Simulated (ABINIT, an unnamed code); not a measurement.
## MgS (F-43m): elastic constants by linear response

Wanted: the second derivatives of the energy of MgS (F-43m) by strain, field and displacement.

Program: ABINIT 10.8.3. Level of theory: DFT LDA, scalar-relativistic, plane waves, PseudoDojo norm-conserving pseudopotentials. Results are calculated unless marked as measured.

## 1. Starting point

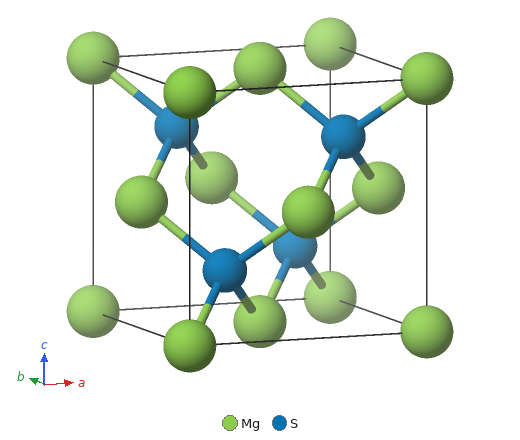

Start, viewed slightly off an axis; magnesium green, sulfur blue. This picture shows the conventional cell, with its axes. Bonds to atoms that aren't drawn are left out. Some periodic images of atoms are drawn too.

## 2. A first look

A first run with smearing and empty bands tells whether the crystal has a gap, which decides between fixed occupations and smearing later on.

File probe.abi:

```
# ground state
tolvrs 1.0d-08
prtden 1
prtwf 1

# basis, mesh and filling
ecut 51.0
ecutsm 3.0
ngkpt 6 6 6
nshiftk 1
shiftk 0.0 0.0 0.0
istwfk *1
occopt 7
tsmear 0.005
nband 14
nstep 100
diemac 9.0
prtebands 0
prtgsr 0
useylm 1

# cell and atoms
acell 3*1.0 Angstrom
rprim 
    -2.83312005 0.0 2.83312005
    0.0 2.83312005 2.83312005
    -2.83312005 2.83312005 0.0
ntypat 2
znucl 12 16
natom 2
typat 1 2
xred 
    0.0 0.0 0.0
    0.75 0.75 0.75
pp_dirpath "./pseudo"
pseudos "Mg.upf, S.upf"
```

On the command line:

```
$ OMP_NUM_THREADS=1 mpirun -n 4 abinit probe.abi > probe.log
```

Numbers of over 12 decimals in the logs are rounded to 6 here.

probe.abo, the main output file:

```text
[banners, grids, parts of the stress and lines that vanish by symmetry left out]
- input  file    -> probe.abi
- output file    -> probe.abo
- root for input  files -> probei
[...]
Symmetries : space group F-4 3 m (#216); Bravais cF (face-center cubic)
[...]
mpw =        5365          nfft =      125000          nkpt =          16
[...]
== DATASET  1 ==================================================================
[...]
cutoff_energies: {ecut:  51.0, pawecutdg:  -1.0, }
[...]
ETOT  1  -70.393819160841    -7.039E+01 9.104E-02 2.855E+02
 ETOT  2  -70.438799464587    -4.498E-02 1.731E-02 4.334E+01
 ETOT  3  -70.442688668321    -3.889E-03 2.152E-03 3.115E-01
 ETOT  4  -70.442705512435    -1.684E-05 2.136E-04 9.058E-03
 ETOT  5  -70.442706233178    -7.207E-07 7.445E-05 1.399E-03
 ETOT  6  -70.442706369147    -1.360E-07 9.729E-05 1.685E-05
 ETOT  7  -70.442706370107    -9.594E-10 6.654E-05 5.606E-07
 ETOT  8  -70.442706370180    -7.314E-11 8.649E-05 2.220E-09
 At SCF step    8       vres2   =  2.22E-09 < tolvrs=  1.00E-08 =>converged.
[...]
sigma(1 1)=  7.19963396E-05  sigma(3 2)=  0.00000000E+00
  sigma(2 2)=  7.19963396E-05  sigma(3 1)=  0.00000000E+00
  sigma(3 3)=  7.19963396E-05  sigma(2 1)=  0.00000000E+00
[...]
convergence: {deltae: -7.314E-11, res2:  2.220E-09, residm:  8.649E-05, diffor: null, }
etotal    :  -7.04427064E+01
[...]
sigma(1 1)=  7.19963396E-05  sigma(3 2)=  0.00000000E+00
  sigma(2 2)=  7.19963396E-05  sigma(3 1)=  0.00000000E+00
  sigma(3 3)=  7.19963396E-05  sigma(2 1)=  0.00000000E+00
[...]
- sigma(1 1)=  2.11820544E+00  sigma(3 2)=  0.00000000E+00
- sigma(2 2)=  2.11820544E+00  sigma(3 1)=  0.00000000E+00
- sigma(3 3)=  2.11820544E+00  sigma(2 1)=  0.00000000E+00
[...]
fcart     -0.0000000000E+00 -0.0000000000E+00 -0.0000000000E+00
           strten      7.1996339552E-05  7.1996339552E-05  7.1996339552E-05
================================================================================

[key lines of the parts left out:]
pressure_GPa:  -2.1182E+00
```

Run time: 11 s. Hardware: 4 MPI ranks of Arm Neoverse V1, shared host; 42 s of CPU time.

Numbers from this step:

```
volume per atom   : 22.74 Å³
pressure          : -2.118 GPa
gap on the k-mesh : 3.166 eV
```

A gap of 3.2 eV opens on this mesh, so the crystal is taken as an insulator.

## 3. Relaxation

The harmonic expansion needs vanishing forces, and a free crystal bears no stress, so cell and atoms are brought to rest. Stress is more sensitive to the basis than forces are: the last 3 Ha under the cutoff are smoothed with ecutsm.

File relax.abi:

```
# relaxation
ionmov 2
optcell 2
dilatmx 1.08
ntime 40
tolmxf 1.0d-05
tolvrs 1.0d-14
prtwf 0
prtden 0
chksymtnons 0

# basis, mesh and filling
ecut 51.0
ecutsm 3.0
ngkpt 8 8 8
nshiftk 1
shiftk 0.0 0.0 0.0
istwfk *1
occopt 1
nband 8
nstep 100
diemac 9.0
prtebands 0
prtgsr 0
useylm 1

# cell and atoms
acell 3*1.0 Angstrom
rprim 
    -2.83312005 0.0 2.83312005
    0.0 2.83312005 2.83312005
    -2.83312005 2.83312005 0.0
ntypat 2
znucl 12 16
natom 2
typat 1 2
xred 
    0.0 0.0 0.0
    0.75 0.75 0.75
pp_dirpath "./pseudo"
pseudos "Mg.upf, S.upf"
```

On the command line:

```
$ OMP_NUM_THREADS=1 mpirun -n 4 abinit relax.abi > relax.log
```

relax.abo, the main output file:

```text
[banners, grids, parts of the stress and lines that vanish by symmetry left out]
- input  file    -> relax.abi
- output file    -> relax.abo
- root for input  files -> relaxi
[...]
Symmetries : space group F-4 3 m (#216); Bravais cF (face-center cubic)
[...]
mpw =        6754          nfft =      157464          nkpt =          29
[...]
== DATASET  1 ==================================================================
[...]
cutoff_energies: {ecut:  51.0, pawecutdg:  -1.0, }
[...]
ETOT  1  -70.291388015092    -7.029E+01 1.358E+00 2.533E+02
 ETOT  2  -70.442068725948    -1.507E-01 3.729E-04 8.915E+00
 ETOT  3  -70.442684823334    -6.161E-04 4.974E-06 8.067E-01
 ETOT  4  -70.442726815811    -4.199E-05 3.311E-07 4.491E-02
 ETOT  5  -70.442729290704    -2.475E-06 3.128E-08 7.645E-03
[...]
At SCF step   12       vres2   =  2.85E-16 < tolvrs=  1.00E-14 =>converged.
[...]
sigma(1 1)=  7.21211058E-05  sigma(3 2)=  0.00000000E+00
  sigma(2 2)=  7.21211058E-05  sigma(3 1)=  0.00000000E+00
  sigma(3 3)=  7.21211058E-05  sigma(2 1)=  0.00000000E+00
[...]
convergence: {deltae: -7.418E-12, res2:  2.850E-16, residm:  1.454E-20, diffor: null, }
etotal    :  -7.04427298E+01
[...]
ETOT  1  -70.442537132186    -7.044E+01 2.904E-05 8.876E+00
[...]
At SCF step   11       vres2   =  3.23E-17 < tolvrs=  1.00E-14 =>converged.
[...]
sigma(1 1)=  6.03471507E-05  sigma(3 2)=  0.00000000E+00
  sigma(2 2)=  6.03471507E-05  sigma(3 1)=  0.00000000E+00
  sigma(3 3)=  6.03471507E-05  sigma(2 1)=  0.00000000E+00
[...]
convergence: {deltae:  1.137E-12, res2:  3.229E-17, residm:  1.711E-20, diffor: null, }
etotal    :  -7.04428615E+01
[...]
ETOT  1  -70.435302167237    -7.044E+01 1.054E-01 2.172E+02
[...]
At SCF step   11       vres2   =  7.28E-16 < tolvrs=  1.00E-14 =>converged.
[...]
sigma(1 1)= -3.01770902E-06  sigma(3 2)=  0.00000000E+00
  sigma(2 2)= -3.01770902E-06  sigma(3 1)=  0.00000000E+00
  sigma(3 3)= -3.01770902E-06  sigma(2 1)=  0.00000000E+00
[...]
convergence: {deltae:  3.183E-12, res2:  7.279E-16, residm:  3.272E-19, diffor: null, }
etotal    :  -7.04431472E+01
[...]
ETOT  1  -70.443130646489    -7.044E+01 7.307E-11 4.781E-01
[...]
At SCF step   10       vres2   =  1.64E-15 < tolvrs=  1.00E-14 =>converged.
[...]
sigma(1 1)=  1.13327399E-07  sigma(3 2)=  0.00000000E+00
  sigma(2 2)=  1.13327399E-07  sigma(3 1)=  0.00000000E+00
  sigma(3 3)=  1.13327399E-07  sigma(2 1)=  0.00000000E+00
[...]
convergence: {deltae: -1.577E-12, res2:  1.641E-15, residm:  1.601E-19, diffor: null, }
etotal    :  -7.04431479E+01
[...]
ETOT  1  -70.443147849952    -7.044E+01 1.317E-12 6.271E-04
[...]
ETOT  8  -70.443147872549     9.578E-12 1.317E-19 3.479E-14
 ETOT  9  -70.443147872556    -7.390E-12 6.698E-21 5.342E-16
 At SCF step    9       vres2   =  5.34E-16 < tolvrs=  1.00E-14 =>converged.
[...]
sigma(1 1)=  1.93147685E-10  sigma(3 2)=  0.00000000E+00
  sigma(2 2)=  1.93147685E-10  sigma(3 1)=  0.00000000E+00
  sigma(3 3)=  1.93147685E-10  sigma(2 1)=  0.00000000E+00
[...]
convergence: {deltae: -7.390E-12, res2:  5.342E-16, residm:  6.698E-21, diffor: null, }
etotal    :  -7.04431479E+01
[...]
At Broyd/MD step   5, gradients are converged :
[...]
sigma(1 1)=  1.93147685E-10  sigma(3 2)=  0.00000000E+00
  sigma(2 2)=  1.93147685E-10  sigma(3 1)=  0.00000000E+00
  sigma(3 3)=  1.93147685E-10  sigma(2 1)=  0.00000000E+00
[...]
- sigma(1 1)=  5.68260109E-06  sigma(3 2)=  0.00000000E+00
- sigma(2 2)=  5.68260109E-06  sigma(3 1)=  0.00000000E+00
- sigma(3 3)=  5.68260109E-06  sigma(2 1)=  0.00000000E+00
[...]
fcart     -0.0000000000E+00 -0.0000000000E+00 -0.0000000000E+00
           strten      1.9314768535E-10  1.9314768535E-10  1.9314768535E-10
================================================================================

[key lines of the parts left out:]
pressure_GPa:  -5.6826E-06
Total energy (etotal) [Ha]= -7.04431478725563E+01
```

Run time: 79 s. Hardware: 4 MPI ranks.

The steps of the relaxation:

| step | energy less that of the first step (eV) | largest force (eV/Å) | volume (Å³) |
| --- | --- | --- | --- |
| 1 | 0.0000 | 0.0000 | 45.48 |
| 2 | -0.0036 | 0.0000 | 45.19 |
| 3 | -0.0114 | 0.0000 | 43.75 |
| 4 | -0.0114 | 0.0000 | 43.82 |
| 5 | -0.0114 | 0.0000 | 43.82 |

| conventional cell, symmetrised | before | after | change |
| --- | --- | --- | --- |
| a (Å) | 5.666 | 5.596 | -1.2 % |
| b (Å) | 5.666 | 5.596 | -1.2 % |
| c (Å) | 5.666 | 5.596 | -1.2 % |
| volume (Å³/atom) | 22.74 | 21.91 | -3.7 % |

The relaxed structure:

```xyz
2
Lattice="-2.7981 0.0000 2.7981 0.0000 2.7981 2.7981 -2.7981 2.7981 0.0000" Properties=species:S:1:pos:R:3 pbc="T T T"
Mg    0.0000    0.0000    0.0000
S    -4.1972    4.1972    4.1972
```

Read from the output:

| Property | Result |
| --- | --- |
| volume per atom | 21.91 Å³ |
| pressure | -5.68e-6 GPa |

The volume changes by -3.7 % in this run and stands -3.7 % from the first cell.

## 4. Ground state

The response is built on these wavefunctions, so the potential is converged far more tightly than an energy would need. The mesh is shifted off Γ, since shifted meshes converge sums over the zone faster. ecutsm smooths the kinetic energy at the cutoff, which the strain response needs since the basis changes with the cell.

File gs.abi:

```
# ground state
tolvrs 1.0d-16
prtden 1
prtwf 1

# basis, mesh and filling
ecut 51.0
ecutsm 3.0
ngkpt 6 6 6
nshiftk 4
shiftk 
    0.5 0.5 0.5
    0.5 0.0 0.0
    0.0 0.5 0.0
    0.0 0.0 0.5
istwfk *1
occopt 1
nband 8
nstep 100
diemac 9.0
prtebands 0
prtgsr 0
useylm 1

# cell and atoms
acell 3*1.0 Angstrom
rprim 
    -2.798123048 0.0 2.798123048
    0.0 2.798123048 2.798123048
    -2.798123048 2.798123048 0.0
ntypat 2
znucl 12 16
natom 2
typat 1 2
xred 
    0.0 0.0 0.0
    0.75 0.75 0.75
pp_dirpath "./pseudo"
pseudos "Mg.upf, S.upf"
```

On the command line:

```
$ OMP_NUM_THREADS=1 mpirun -n 4 abinit gs.abi > gs.log
```

gs.abo, the main output file:

```text
[banners, grids, parts of the stress and lines that vanish by symmetry left out]
- input  file    -> gs.abi
- output file    -> gs.abo
- root for input  files -> gsi
[...]
Symmetries : space group F-4 3 m (#216); Bravais cF (face-center cubic)
[...]
mpw =        5161          nfft =      125000          nkpt =          28
[...]
== DATASET  1 ==================================================================
[...]
cutoff_energies: {ecut:  51.0, pawecutdg:  -1.0, }
[...]
ETOT  1  -70.260980813689    -7.026E+01 1.200E+00 2.503E+02
 ETOT  2  -70.441015018892    -1.800E-01 8.684E-04 2.432E+01
 ETOT  3  -70.443122759837    -2.108E-03 1.300E-05 4.265E-01
 ETOT  4  -70.443148107832    -2.535E-05 2.517E-07 1.414E-02
 ETOT  5  -70.443149028490    -9.207E-07 2.872E-08 2.627E-03
[...]
ETOT 11  -70.443149303581    -2.260E-12 1.188E-18 7.701E-16
 ETOT 12  -70.443149303584    -2.601E-12 2.519E-21 5.514E-17
 At SCF step   12       vres2   =  5.51E-17 < tolvrs=  1.00E-16 =>converged.
[...]
sigma(1 1)=  7.15957841E-09  sigma(3 2)=  0.00000000E+00
  sigma(2 2)=  7.15957841E-09  sigma(3 1)=  0.00000000E+00
  sigma(3 3)=  7.15957841E-09  sigma(2 1)=  0.00000000E+00
[...]
convergence: {deltae: -2.601E-12, res2:  5.514E-17, residm:  2.519E-21, diffor: null, }
etotal    :  -7.04431493E+01
[...]
sigma(1 1)=  7.15957841E-09  sigma(3 2)=  0.00000000E+00
  sigma(2 2)=  7.15957841E-09  sigma(3 1)=  0.00000000E+00
  sigma(3 3)=  7.15957841E-09  sigma(2 1)=  0.00000000E+00
[...]
- sigma(1 1)=  2.10642069E-04  sigma(3 2)=  0.00000000E+00
- sigma(2 2)=  2.10642069E-04  sigma(3 1)=  0.00000000E+00
- sigma(3 3)=  2.10642069E-04  sigma(2 1)=  0.00000000E+00
[...]
fcart     -0.0000000000E+00 -0.0000000000E+00 -0.0000000000E+00
           strten      7.1595784080E-09  7.1595784076E-09  7.1595784080E-09
================================================================================

[key lines of the parts left out:]
pressure_GPa:  -2.1064E-04
```

Elapsed: 14 s, on 4 MPI ranks.

This step gave:

```yaml
pressure: -2.11e-4 GPa
```

The cell stands at -2.1e-4 GPa, close enough for phonons.

## 5. The gap at rest

Empty bands on the ground state's density check that the gap assumed so far is there in this cell.

File gap.abi:

```
# empty bands on the ground state's density
iscf -2
getden_filepath "gso_DEN"
tolwfr 1.0d-12
nbdbuf 2
prtwf 0

# basis, mesh and filling
ecut 51.0
ecutsm 3.0
ngkpt 8 8 8
nshiftk 1
shiftk 0.0 0.0 0.0
istwfk *1
occopt 1
nband 12
nstep 100
diemac 9.0
prtebands 0
prtgsr 0
useylm 1

# cell and atoms
acell 3*1.0 Angstrom
rprim 
    -2.798123048 0.0 2.798123048
    0.0 2.798123048 2.798123048
    -2.798123048 2.798123048 0.0
ntypat 2
znucl 12 16
natom 2
typat 1 2
xred 
    0.0 0.0 0.0
    0.75 0.75 0.75
pp_dirpath "./pseudo"
pseudos "Mg.upf, S.upf"
```

On the command line:

```
$ OMP_NUM_THREADS=1 mpirun -n 4 abinit gap.abi > gap.log
```

gap.abo, the main output file:

```text
[banners, grids, parts of the stress and lines that vanish by symmetry left out]
- input  file    -> gap.abi
- output file    -> gap.abo
- root for input  files -> gapi
[...]
Symmetries : space group F-4 3 m (#216); Bravais cF (face-center cubic)
[...]
mpw =        5168          nfft =      125000          nkpt =          29
[...]
== DATASET  1 ==================================================================
[...]
cutoff_energies: {ecut:  51.0, pawecutdg:  -1.0, }
[...]
-outvars: echo values of variables after computation
            acell      1.8897261259E+00  1.8897261259E+00  1.8897261259E+00 Bohr
================================================================================
```

Wall time 11 s (4 MPI ranks); 44 s of CPU time.

Numbers from this step:

```
gap on the k-mesh : 3.352 eV
```

In this cell the gap on the mesh is 3.4 eV, direct, so fixed occupations hold.

(Continued in part 2 of 3.)

[Host names and launcher messages were left out of these logs when they were recorded.]

[Logs are printed without paths, hosts, clocks, repeated set-up lines and the standing remarks that a program may print on its own settings, such as how far it seeks lower states.]

[Hosts, paths, dates, database ids (printed as entryN), source tags and the programs' standing remarks are cut or masked in the printed files.]
